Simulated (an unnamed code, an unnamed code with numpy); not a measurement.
# Electron–phonon renormalisation of the gap of AlAs, part 3 of 5

Aim: by how much do lattice vibrations shift the gap of AlAs at 0 K and on heating?

unnamed code; DFT PBE, scalar-relativistic, plane waves, PAW.

So far, gap on the ground-state mesh (eV): step 2 (the cell as tabulated) 1.44; step 3 (curvature at the band edges) 1.44; step 6 (frozen phonon, amplitude 0.21643 amu½ Å) 1.30.

## Step 9: Phonons, k-mesh 8×8×8, q mesh 2×2×2

This step: DFT PBE, scalar-relativistic, plane waves, PAW (unnamed code).

Contents of input.yaml:

```yaml
crystal:
  lattice:
    - [0.0, 2.8304, 2.8304]
    - [2.8304, 0.0, 2.8304]
    - [2.8304, 2.8304, 0.0]
  atoms:
    - { symbol: Al, position: [0.0, 0.0, 0.0] }
    - { symbol: As, position: [0.75, 0.75, 0.75] }
kpoints:
  mp_grid: { grid: [8, 8, 8] }
hamiltonian:
  xc: pbe
scf:
  occupations: { method: fixed }
output:
  eigenvalues: true
phonons:
  method: dfpt
  qmesh: [2, 2, 2]
  temperatures: { t_max: 1000, t_step: 50 }
  qpath:
    path:
      - [[0.0, 0.0, 0.0], [-0.5, -0.5, 0.0], [-0.375, -0.375, 0.25]]
      - [[-0.375, 0.0, 0.375], [0.0, 0.0, 0.0], [0.0, 0.0, 0.5], [-0.5, -0.25, 0.25], [-0.5, -0.5, 0.0]]
    npoints: 10
```

Command:

```console
$ dft run input.yaml --threads 8 --pin off --max-ram 16384MiB --backend cpu --events-out ev --progress --plain --runs-dir out
```

Numbers of over 12 decimals in the logs are rounded to 6 here.

The program printed:

```text
Warning: phonons: the dynamical matrix that this run interpolates holds no multipole term above the dipole-dipole one, and a site of this crystal is no centre of inversion, so its interpolated transverse optical and acoustic branches and sound speeds can stay off near Gamma, and the density of states and the thermodynamics with them. What a run solves at a wave vector of phonons.qpoints, Gamma apart, where the deck admits one, is free of this, and under fd what a larger phonons.supercell samples
[...]
Crystal: 2 atoms, lattice volume = 45.350 Å³
Basis set: ecut = 420 eV, 893 PW (Γ), exchange–correlation on 54×54×54 points (8 copies of the dense FFT grid, shifted against one another)
Bands: 13, of which v1, the nominal top of the filled ones, is band 9 counted from 1 (8 counted from 0)
Symmetry: 24 space group operations
k-points: 29 of 512 (time reversal used)
[...]
SCF iter   1: F=—  HF=-5394.602359 eV  |F-HF|=—  |Δ(HF+E_count)|=         —  Δρ=1.65e-3  dr2=2.27e-3  ethr=1.77e-3  ⟨swp⟩=4.8  Hψ=1945  notcnv=0  defer=51
[...]
SCF iter   8: F=-5394.601586 eV  HF=-5394.601586 eV  |F-HF|=0.00e0  |Δ(HF+E_count)|=  7.28e-12  Δρ=1.99e-8  dr2=1.69e-13  ethr=1.00e-12  ⟨swp⟩=5.0  Hψ=1381  notcnv=0
SCF 1 converged in 8 iterations: F = -5394.601586 eV  dr2 = 1.69e-13
[...]
k-points: 95 of 512 (irreducible under 4 space group operations, time reversal used)
[...]
SCF iter   3: F=-5394.601586 eV  HF=-5394.601586 eV  |F-HF|=1.00e-11  |Δ(HF+E_count)|=  1.91e-11  Δρ=1.93e-7  dr2=1.77e-11  ethr=1.00e-12  ⟨swp⟩=1.0  Hψ=2850  notcnv=0
SCF 2 converged in 3 iterations: F = -5394.601586 eV  dr2 = 1.77e-11
[...]
Bands: 10, of which v1, the nominal top of the filled ones, is band 9 counted from 1 (8 counted from 0)
k-points: 60 of 512 (irreducible under 6 space group operations, time reversal used)
[...]
Eigensolver: Dense (60 Hₖ)
SCF iter   1: F=—  HF=-5394.601016 eV  |F-HF|=—  |Δ(HF+E_count)|=         —  Δρ=9.17e-5  dr2=3.47e-6  ethr=1.00e-1
[...]
SCF iter   3: F=-5394.601016 eV  HF=-5394.601016 eV  |F-HF|=5.76e-8  |Δ(HF+E_count)|=   3.02e-7  Δρ=1.75e-5  dr2=8.79e-8  ethr=2.97e-9
SCF 1 converged in 3 iterations: F = -5394.601016 eV  dr2 = 8.79e-8
[...]
DFPT response loops at q = (0, 0, -0.5) (fractional): preconditioner auto → Resta (q_TF=auto, 2.339 Å⁻¹)  ε∞=6.4 (no band partly filled); β = 1.00, the filter's whole step (`scf.mixing.beta` (0.50) is not read by the response loops at its default; to damp them type it under 1.00, their step now; it binds the ground state too); Broyden in place of MSR1
[...]
SCF converged after 8 iterations
Free energy (F): -5394.601586 eV
[...]
Internal energy: -5394.601586 eV  (E = F + TS)
E sigma→0 (E₀):  -5394.601586 eV
Fermi energy:    6.367075 eV
[...]
--- Band table (eV; the first three rows and the last of 29) ---
  k-point 0: bands = [... 5 lower, -5.4965, 6.3671, 6.3671, 6.3671, 8.4211, 10.6706, 10.6706, 10.6706]
  k-point 1: bands = [... 5 lower, -5.3438, 4.9437, 6.2069, 6.2069, 9.1675, 10.9518, 10.9518, 11.0734]
  k-point 2: bands = [... 5 lower, -4.9203, 2.9885, 5.8906, 5.8906, 8.9908, 11.2919, 11.2919, 12.8236]
  k-point 28: bands = [... 5 lower, -3.5011, 1.2909, 3.1983, 3.5536, 10.6960, 12.0178, 12.0829, 12.4338]
--- Phonons (Γ-DFPT): 2 representative perturbations + reference (Σ response iterations 6) ---
  ASR residual: 3.944e-5 → 0.000e0 eV/Å²; symmetrization residual: 2.069e-6 eV/Å²
  ASR residual per site (eV/Å²): 3.94e-5 1.23e-5
  Γ frequencies (cm⁻¹): 0.00 0.00 0.00 359.89 359.89 359.89
  Unit cell's response to a homogeneous field: 3 representative field directions (Σ response iterations 15)
  ε∞ (high-frequency dielectric tensor):
        9.283273     0.000000     0.000000
        0.000000     9.283273     0.000000
        0.000000     0.000000     9.283273
  ε⁰ (static dielectric tensor): not given — the deck does not say what the cell's rigid motions are, and on a molecule in a box or a wire the rigid rotations would enter the sum over the modes at Γ. For a crystal or a slab, whose only rigid motions are the translations, set phonons.rigid_motions: translations.
  Born effective charges Z* (e; rows j = field, columns β = displacement):
    site 0:
         2.13617    0.00000   -0.00000
         0.00000    2.13617    0.00000
        -0.00000    0.00000    2.13617
    site 1:
        -2.13617   -0.00000    0.00000
        -0.00000   -2.13617   -0.00000
         0.00000   -0.00000   -2.13617
  Z* charge neutrality: 3.323e-4 e pre-enforcement
  solved inside a basis spanned on the 8×8×8 k-mesh, on 8×8×8 k-points, its susceptibility summed on 12×12×12: ε∞ is read to err by 2.9e-2, Z* by 1.6e-2 e; Z* is corrected for what the basis lacks
  optical modes at Γ without the LO–TO term, one row a degenerate level:
      ω (cm⁻¹)  modes    IR ((D/Å)²/amu)
        359.89      3            15.9210
  optical modes at Γ + LO–TO along q̂ = [1.0000, 0.0000, 0.0000]:
      ω (cm⁻¹)  modes    IR ((D/Å)²/amu)
        359.89      2            10.6140
        395.49      1             5.3070
  optical modes at Γ + LO–TO along q̂ = [0.0000, 1.0000, 0.0000]:
      ω (cm⁻¹)  modes    IR ((D/Å)²/amu)
        359.89      2            10.6140
        395.49      1             5.3070
  optical modes at Γ + LO–TO along q̂ = [0.0000, 0.0000, 1.0000]:
      ω (cm⁻¹)  modes    IR ((D/Å)²/amu)
        359.89      2            10.6140
        395.49      1             5.3070
--- Phonons (arbitrary-q DFPT): 3 irreducible q on the 2×2×2 mesh ---
  q = [0.0000, 0.0000, 0.0000] (star 1, of the zone-centre solve; hermiticity 4.38e-7, symmetrization 3.34e-12): -0.00 -0.00 -0.00 359.89 359.89 359.89
  q = [0.0000, 0.0000, -0.5000] (star 4, 2 solved perturbations on 150 of 512 k-point pairs; hermiticity 4.96e-7, symmetrization 1.11e-12): 69.47 69.47 210.54 349.80 349.80 368.31
  q = [0.0000, -0.5000, -0.5000] (star 3, 4 solved perturbations in 308 linear systems a pass and spin channel, the states on 95 of 512 k-point pairs; hermiticity 4.76e-7, symmetrization 7.23e-13): 92.33 92.33 215.01 334.07 334.07 388.94
  sum rule: each row above includes the acoustic sum rule's correction from the zone centre's row sums; it moved no ω² by more than (0.63 cm⁻¹)²
  mesh force constants: q→R imaginary residual 4.84e-17; ASR residual 3.944e-5 → 0.000e0 eV/Å²; symmetrization residual 2.887e-15 eV/Å²
  interpolated dispersion: 63 rows × 6 modes
  density of states and harmonic sums: on the 20×20×20 q-mesh, interpolated from the force constants of a 2×2×2 supercell (with the dipole–dipole term)
  largest difference from the sums on the solved wave vectors: F 6.00e-2 eV, S 9.24e-5 and C_V 3.22e-5 eV/K
  zero-point energy: 0.088659 eV/cell   skipped modes (ω ≤ 0): 3   left out of the sums: 6.25e-5 of the cell's modes: C_V's classical limit lies that fraction below 3 k_B per atom; for a crystal, a wire or a layer, F and S can be off by more, and a phonons.interpolated_qmesh denser along its periods is the remedy for the sampling
```

Elapsed: 12 s, on 8 threads of Arm Neoverse V2, shared host; peak memory 0.61 GiB.

Numbers from this step:

- free energy: -5394.6016 eV
- energy per atom: -2697.3008 eV
- CBM k: 0, -0.5, -0.5
- ε static absent: rigid_motions_undeclared
- lowest on path: 0 cm⁻¹
- zero point energy: 0.08866 eV/cell
- unstable on mesh: no
- share imaginary: 0
- highest frequency: 395.4 cm⁻¹
- mean frequency: 238.4 cm⁻¹
- phonon gap: 214.3, 334.2 cm⁻¹, widest gap in the spectrum
- Debye temperature moment2: 499 K, from the second moment of the spectrum
- log mean frequency: 196.9 cm⁻¹
- gap on the ground-state mesh: 1.445 eV
- direct gap on the ground-state mesh: 2.054 eV

LO-TO term included. Phonon branches along the path, in cm⁻¹:

| point | branch 1 | branch 2 | branch 3 | branch 4 | branch 5 | branch 6 |
| --- | --- | --- | --- | --- | --- | --- |
| Γ | 0 | 0 | 0 | 360 | 360 | 396 |
| X | 92 | 92 | 215 | 334 | 334 | 389 |
| U | 87 | 138 | 205 | 337 | 339 | 376 |
| jump to K | 87 | 138 | 205 | 337 | 339 | 376 |
| Γ | 0 | 0 | 0 | 360 | 360 | 396 |
| L | 70 | 70 | 210 | 350 | 350 | 368 |
| W | 114 | 130 | 203 | 336 | 342 | 371 |
| X | 92 | 92 | 215 | 334 | 334 | 389 |

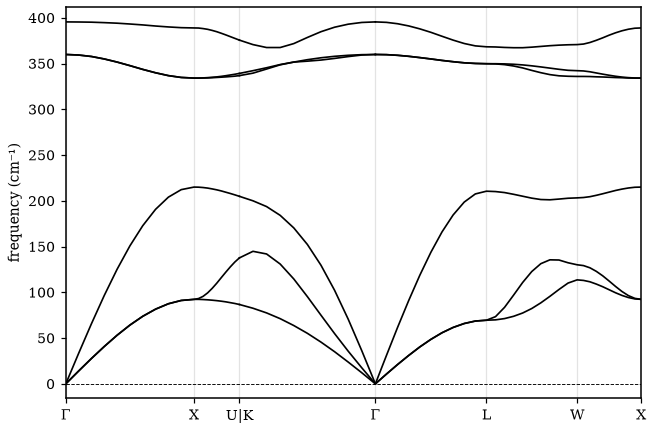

Phonon branches along the path.

The phonon density of states has structure finer than the step of the table below, so its rows give means over 25 cm⁻¹, whole bins alone (the curve runs from 2.5 to 398 cm⁻¹). Peaks (cm⁻¹: height): 72.5: 0.0339, 202.5: 0.0512, 347.5: 0.122, 372.5: 0.0518.

Tetrahedra on 20 20 20, mean over bins of 5 cm⁻¹. The phonon density of states by wavenumber; means over each step:

| wavenumber (cm⁻¹) | phonon density of states (1/cm⁻¹/cell) |
| --- | --- |
| 25 | 0.00194 |
| 50 | 0.00938 |
| 75 | 0.0304 |
| 100 | 0.0228 |
| 125 | 0.0169 |
| 150 | 0.00556 |
| 175 | 0.00769 |
| 200 | 0.0248 |
| 225 | 4.3e-4 |
| 250 | 0 |
| 275 | 0 |
| 300 | 0 |
| 325 | 0.00863 |
| 350 | 0.0714 |
| 375 | 0.0347 |

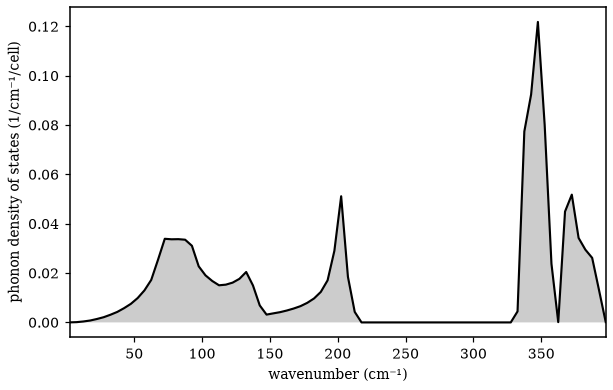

Phonon density of states, plotted against wavenumber.

## Step 10: The crystal at rest, 16 atoms

System of this step: AlAs. The structure is cubic, space group F-43m (No. 216). Conventional cell: a = 5.661 Å, b = 5.661 Å, c = 5.661 Å, α = 90.00°, β = 90.00°, γ = 90.00°. Nearest to Al lie 4 As at 2.45 Å. As has 4 Al at 2.45 Å nearest. Farther neighbours are not listed.

Contents of input.yaml:

```yaml
crystal:
  lattice:
    - [0.0, 5.6608, 5.6608]
    - [5.6608, 0.0, 5.6608]
    - [5.6608, 5.6608, 0.0]
  atoms:
    - { symbol: Al, position: [0.0, 0.0, 0.0] }
    - { symbol: Al, position: [0.5, 0.0, 0.0] }
    - { symbol: Al, position: [0.0, 0.5, 0.0] }
    - { symbol: Al, position: [0.5, 0.5, 0.0] }
    - { symbol: Al, position: [0.0, 0.0, 0.5] }
    - { symbol: Al, position: [0.5, 0.0, 0.5] }
    - { symbol: Al, position: [0.0, 0.5, 0.5] }
    - { symbol: Al, position: [0.5, 0.5, 0.5] }
    - { symbol: As, position: [0.375, 0.375, 0.375] }
    - { symbol: As, position: [0.875, 0.375, 0.375] }
    - { symbol: As, position: [0.375, 0.875, 0.375] }
    - { symbol: As, position: [0.875, 0.875, 0.375] }
    - { symbol: As, position: [0.375, 0.375, 0.875] }
    - { symbol: As, position: [0.875, 0.375, 0.875] }
    - { symbol: As, position: [0.375, 0.875, 0.875] }
    - { symbol: As, position: [0.875, 0.875, 0.875] }
kpoints:
  mp_grid: { grid: [3, 3, 3] }
hamiltonian:
  xc: pbe
scf:
  occupations: { method: gaussian, width: 0.01 }
  n_extra_bands: 8
output:
  stress: true
  eigenvalues: true
  eigenstates: { kpoints: [[0.0, 0.0, 0.0], [0.0, 0.0, 0.0]] }
```

The program printed:

```text
[...]
Crystal: 16 atoms, lattice volume = 362.797 Å³
Basis set: ecut = 420 eV, 7119 PW (Γ)
Bands: 80, of which v1, the nominal top of the filled ones, is band 72 counted from 1 (71 counted from 0)
Symmetry: 192 space group operations
[...]
k-points: 4 of 27 (time reversal used)
[...]
--- Band table (eV) ---
  k-point 0: bands = [... 68 lower, 5.5503, 6.3722, 6.3722, 6.3722, 7.8138, 7.8138, 7.8138, 8.4254, ... 4 higher]
  k-point 1: bands = [... 68 lower, 5.7115, 5.7115, 6.1104, 6.1104, 8.4705, 8.4705, 8.4705, 8.7459, ... 4 higher]
  k-point 2: bands = [... 68 lower, 5.4949, 5.4949, 5.5918, 5.5918, 8.3726, 9.3782, 9.5472, 9.5472, ... 4 higher]
  k-point 3: bands = [... 68 lower, 4.9484, 5.1476, 5.1476, 6.0333, 8.9734, 9.4662, 9.4662, 10.0457, ... 4 higher]
[key lines of the parts left out:]
SCF converged after 7 iterations
Free energy (F): -43156.729886 eV
Fermi energy:    7.092999 eV
P = ⅓ Tr σ = 2.6042 GPa (26.042 kbar)
```

It took 2.4 s on 8 threads; peak memory 0.79 GiB.

From the run's Fermi level; bands 1 to 72 are filled. Levels at the listed points:

| k1 | k2 | k3 | band 70 (eV) | band 71 (eV) | band 72 (eV) | band 73 (eV) | band 74 (eV) | band 75 (eV) |
| --- | --- | --- | --- | --- | --- | --- | --- | --- |
| 0 | 0 | 0 | -0.7208 | -0.7208 | -0.7208 | 0.7208 | 0.7208 | 0.7208 |
| 0 | 0 | 0 | -0.7208 | -0.7208 | -0.7208 | 0.7208 | 0.7208 | 0.7208 |

The run ends at a pressure of 2.60 GPa.

## Step 11: Thermal line, sign 1

All modes are displaced at once by their r.m.s. amplitudes at 0 K with random signs.

Contents of input.yaml:

```yaml
crystal:
  lattice:
    - [0.0, 5.6608, 5.6608]
    - [5.6608, 0.0, 5.6608]
    - [5.6608, 5.6608, 0.0]
  atoms:
    - { symbol: Al, position: [-0.0004989039, 0.00502944, -0.0005675013] }
    - { symbol: Al, position: [0.497022215, -0.0055748386, -0.0008365092] }
    - { symbol: Al, position: [5.99895e-05, 0.4874017685, 0.0040057005] }
    - { symbol: Al, position: [0.502924288, 0.4984661696, 0.0129937487] }
    - { symbol: Al, position: [0.0106140843, -0.0153503966, 0.5091157621] }
    - { symbol: Al, position: [0.5019412338, 0.0043550243, 0.4953512686] }
    - { symbol: Al, position: [-0.0018319412, 0.4977822611, 0.4965768604] }
    - { symbol: Al, position: [0.4943959929, 0.5046676414, 0.5032019705] }
    - { symbol: As, position: [0.3825640087, 0.3793903292, 0.3729566831] }
    - { symbol: As, position: [0.8690512397, 0.3671832987, 0.3832057385] }
    - { symbol: As, position: [0.3688554164, 0.8929911004, 0.3694342254] }
    - { symbol: As, position: [0.878236942, 0.8785580595, 0.3693752273] }
    - { symbol: As, position: [0.3686495641, 0.3770468221, 0.8747377597] }
    - { symbol: As, position: [0.8846493779, 0.3726316206, 0.8730420409] }
    - { symbol: As, position: [0.3730374071, 0.8790272793, 0.868014884] }
    - { symbol: As, position: [0.8732897359, 0.8615347716, 0.8820879871] }
kpoints:
  mp_grid: { grid: [3, 3, 3] }
hamiltonian:
  xc: pbe
scf:
  occupations: { method: gaussian, width: 0.01 }
  n_extra_bands: 8
output:
  stress: true
  eigenvalues: true
  eigenstates: { kpoints: [[0.0, 0.0, 0.0], [0.0, 0.0, 0.0]] }
```

The program printed:

```text
[...]
Crystal: 16 atoms, lattice volume = 362.797 Å³
Basis set: ecut = 420 eV, 7119 PW (Γ)
Bands: 80, of which v1, the nominal top of the filled ones, is band 72 counted from 1 (71 counted from 0)
Symmetry: 1 space group operations
[...]
k-points: 14 of 27 (time reversal used)
[...]
SCF iter   1: F=—  HF=-43156.395615 eV  |F-HF|=—  |Δ(HF+E_count)|=         —  Δρ=1.40e-3  dr2=1.32e-2  ethr=1.77e-3  ⟨swp⟩=7.4  Hψ=4701  notcnv=0
[...]
SCF iter   7: F=-43156.390844 eV  HF=-43156.390844 eV  |F-HF|=1.72e-8  |Δ(HF+E_count)|=   3.82e-7  Δρ=1.57e-6  dr2=1.18e-8  ethr=6.94e-11  ⟨swp⟩=8.9  Hψ=4957  notcnv=0
SCF 1 converged in 7 iterations: F = -43156.390844 eV  dr2 = 1.18e-8
[...]
SCF converged after 7 iterations
Free energy (F): -43156.390844 eV
[...]
Internal energy: -43156.390844 eV  (E = F + TS)
E sigma→0 (E₀):  -43156.390844 eV
Fermi energy:    7.085381 eV
[...]
--- Stress (GPa, compression-positive) ---
        2.848959       0.622671      -0.630984
        0.622671       2.767834       0.180503
       -0.630983       0.180500       2.839305
  P = ⅓ Tr σ = 2.8187 GPa (28.187 kbar)
--- Band table (eV; the first three rows and the last of 14) ---
  k-point 0: bands = [... 68 lower, 5.7635, 6.3059, 6.3846, 6.4693, 7.7014, 7.7860, 7.9274, 8.3860, ... 4 higher]
  k-point 1: bands = [... 68 lower, 5.6941, 5.7977, 6.1216, 6.1983, 8.3899, 8.4720, 8.5511, 8.7467, ... 4 higher]
  k-point 2: bands = [... 68 lower, 5.6603, 5.7407, 6.0605, 6.1347, 8.3441, 8.4216, 8.5103, 8.7053, ... 4 higher]
  k-point 13: bands = [... 68 lower, 5.0012, 5.1466, 5.2214, 6.0624, 8.9410, 9.4432, 9.4620, 9.9335, ... 4 higher]
```

Wall time 7.3 s (8 threads); peak memory 1.4 GiB; 55 s of CPU time.

This step gave:

```
free energy     : -43156.3908 eV
pressure        : 2.819 GPa
energy per atom : -2697.2744 eV
```

From the run's Fermi level; bands 1 to 72 are filled. Levels at the listed points:

| k1 | k2 | k3 | band 70 (eV) | band 71 (eV) | band 72 (eV) | band 73 (eV) | band 74 (eV) | band 75 (eV) |
| --- | --- | --- | --- | --- | --- | --- | --- | --- |
| 0 | 0 | 0 | -0.7795 | -0.7008 | -0.6161 | 0.6161 | 0.7006 | 0.842 |
| 0 | 0 | 0 | -0.7795 | -0.7008 | -0.6161 | 0.6161 | 0.7006 | 0.842 |

The run ends at a pressure of 2.82 GPa.

## Step 12: Thermal line, sign -1

The mirror configuration, which cancels the odd orders.

Contents of input.yaml:

```yaml
crystal:
  lattice:
    - [0.0, 5.6608, 5.6608]
    - [5.6608, 0.0, 5.6608]
    - [5.6608, 5.6608, 0.0]
  atoms:
    - { symbol: Al, position: [0.0004989039, -0.00502944, 0.0005675013] }
    - { symbol: Al, position: [0.502977785, 0.0055748386, 0.0008365092] }
    - { symbol: Al, position: [-5.99895e-05, 0.5125982315, -0.0040057005] }
    - { symbol: Al, position: [0.497075712, 0.5015338304, -0.0129937487] }
    - { symbol: Al, position: [-0.0106140843, 0.0153503966, 0.4908842379] }
    - { symbol: Al, position: [0.4980587662, -0.0043550243, 0.5046487314] }
    - { symbol: Al, position: [0.0018319412, 0.5022177389, 0.5034231396] }
    - { symbol: Al, position: [0.5056040071, 0.4953323586, 0.4967980295] }
    - { symbol: As, position: [0.3674359913, 0.3706096708, 0.3770433169] }
    - { symbol: As, position: [0.8809487603, 0.3828167013, 0.3667942615] }
    - { symbol: As, position: [0.3811445836, 0.8570088996, 0.3805657746] }
    - { symbol: As, position: [0.871763058, 0.8714419405, 0.3806247727] }
    - { symbol: As, position: [0.3813504359, 0.3729531779, 0.8752622403] }
    - { symbol: As, position: [0.8653506221, 0.3773683794, 0.8769579591] }
    - { symbol: As, position: [0.3769625929, 0.8709727207, 0.881985116] }
    - { symbol: As, position: [0.8767102641, 0.8884652284, 0.8679120129] }
kpoints:
  mp_grid: { grid: [3, 3, 3] }
hamiltonian:
  xc: pbe
scf:
  occupations: { method: gaussian, width: 0.01 }
  n_extra_bands: 8
output:
  stress: true
  eigenvalues: true
  eigenstates: { kpoints: [[0.0, 0.0, 0.0], [0.0, 0.0, 0.0]] }
```

The program printed:

```text
[...]
Crystal: 16 atoms, lattice volume = 362.797 Å³
Basis set: ecut = 420 eV, 7119 PW (Γ)
Bands: 80, of which v1, the nominal top of the filled ones, is band 72 counted from 1 (71 counted from 0)
Symmetry: 1 space group operations
[...]
k-points: 14 of 27 (time reversal used)
[...]
k-point 0: bands = [... 68 lower, 5.7100, 6.3061, 6.4063, 6.4565, 7.6751, 7.8103, 7.9302, 8.3622, ... 4 higher]
  k-point 1: bands = [... 68 lower, 5.6742, 5.7331, 6.0583, 6.1599, 8.3358, 8.4125, 8.5221, 8.6967, ... 4 higher]
  k-point 2: bands = [... 68 lower, 5.7242, 5.7736, 6.1372, 6.1877, 8.3750, 8.5014, 8.5717, 8.7533, ... 4 higher]
  k-point 13: bands = [... 68 lower, 5.0170, 5.1510, 5.1951, 6.0476, 8.9299, 9.4263, 9.4582, 9.9268, ... 4 higher]
[key lines of the parts left out:]
SCF converged after 7 iterations
Free energy (F): -43156.380587 eV
Fermi energy:    7.065812 eV
P = ⅓ Tr σ = 2.8274 GPa (28.274 kbar)
```

Elapsed: 7.4 s, on 8 threads; peak memory 1.4 GiB; 56 s of CPU time.

This step gave:

```
free energy     : -43156.3806 eV
pressure        : 2.827 GPa
energy per atom : -2697.2738 eV
```

The run ends at a pressure of 2.83 GPa.

## Step 13: The gap's renormalisation, supercell 2×2×2, supercell k mesh 3×3×3

Each thermal configuration displaces all atoms of the supercell along all modes at once, with r.m.s. amplitudes and random signs, and is paired with its mirror image. A pair's edges are averaged and taken against the cell at rest. The pairs give the spread. Only the first pair of displaced runs is shown.

This step: DFT PBE, scalar-relativistic, plane waves, PAW (unnamed code with numpy post-processing).

This step gave:

```yaml
gap_at_rest: 1.442 eV
modes_left_out: 0
atoms: 16
zero_point_renormalisation: -43.2 meV
froehlich_term_left_out: -20.8 meV at 0 K: isotropic Froehlich term of the waves longer than the supercell, not in the shifts above
```

Fixed cell; edges from the mean electrostatic potential; means over the degenerate sets; no Froehlich term for waves longer than the supercell; rows above 0 K are left out, by a rule for cells under 30 atoms. Renormalisation, by row:

| T (K) | pairs of lines | gap shift (meV) | standard error (meV) | valence edge (meV) | conduction edge (meV) | potential energy (meV/atom) | harmonic value (meV/atom) | pressure change (GPa) |
| --- | --- | --- | --- | --- | --- | --- | --- | --- |
| 0 | 6 | -43.2 | 4.8 | 29 | -14.2 | 21.54 | 21.54 | 0.19 |

[end of part 3 of 5]

[Launcher and loader lines and one remark on files are left out of these logs.]

[Logs are printed without paths, hosts, clocks, repeated set-up lines and the standing remarks that a program may print on its own settings, such as how far it seeks lower states.]

[Hosts, paths, dates, database ids (printed as entryN), source tags and the programs' standing remarks are cut or masked in the printed files.]
